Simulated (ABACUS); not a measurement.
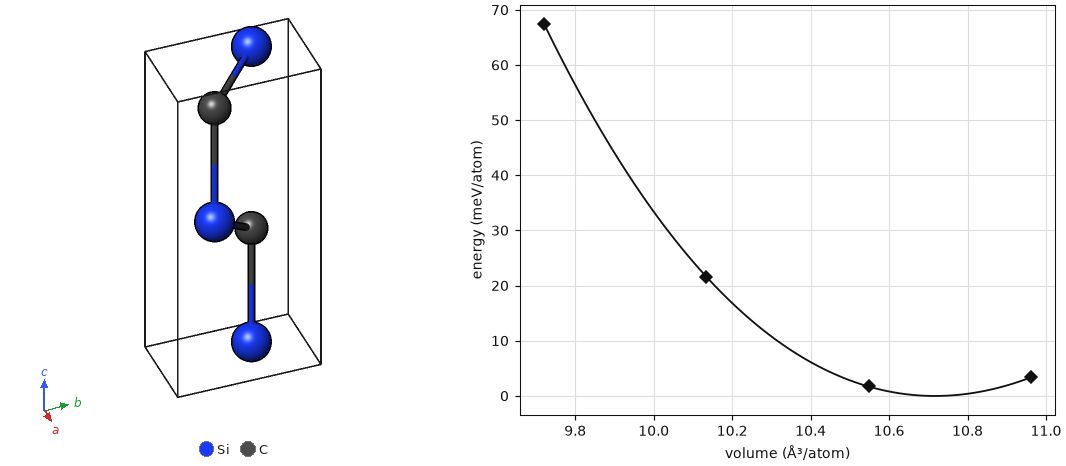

The figure shows the energy against volume for SiC, space group P6_3mc (No. 186). The conventional cell is drawn beside the plot.

Starting cell:
```
Si C
1.0
     3.07600    0.00000    0.00000
    -1.53800    2.66389    0.00000
     0.00000    0.00000    5.04800
Si C
2 2
Direct
  0.66667 0.33333 0.50000
  0.33333 0.66667 0.00000
  0.66667 0.33333 0.88500
  0.33333 0.66667 0.38500
```

Calculation (ABACUS 3.10.1): DFT in plane waves or numerical atomic orbitals with pseudopotentials, no spin polarisation; energies at scaled volumes of the given cell, shape and fractions fixed, counted from the fit's minimum, third-order Birch-Murnaghan fit. Level: PBE.

```json
{"setting": "k mesh", "value": "9×9×5"}
{"setting": "occupations", "value": "Fermi–Dirac"}
{"setting": "smearing width", "value": "0.05 eV"}
{"setting": "potentials", "value": "PseudoDojo NC SR 0.4.1 PBE standard"}
{"setting": "wave cutoff", "value": "1361 eV"}
{"setting": "density cutoff", "value": "5442 eV"}
{"setting": "program settings", "value": "basis DZP"}
```

From this curve and the settings, what does the calculation give for the pressure at the same points?

The pressure falls from 23.41 GPa at volume 9.72 Å³/atom to −4.34 GPa at 10.96 Å³/atom, and changes sign near 10.73 Å³/atom.

| volume (Å³/atom) | pressure (GPa) |
| --- | --- |
| 9.72 | 23.41 |
| 10.13 | 12.42 |
| 10.55 | 3.28 |
| 10.96 | −4.34 |

Keep in mind: home made orbitals; shape and atomic fractions are frozen while scaling, which makes layered, chain and framework solids too stiff.

Cost: 5 timed runs behind this (PBE equation of state; inputs of 4 atoms) needed 7.5 to 35 s of wall time each (median 8.8 s), on 4 MPI ranks of AMD EPYC 7R43 (Zen 3). Launch command: `OMP_NUM_THREADS=1 mpirun -np 4 abacus > log`. The hosts were shared, so the times are rough.
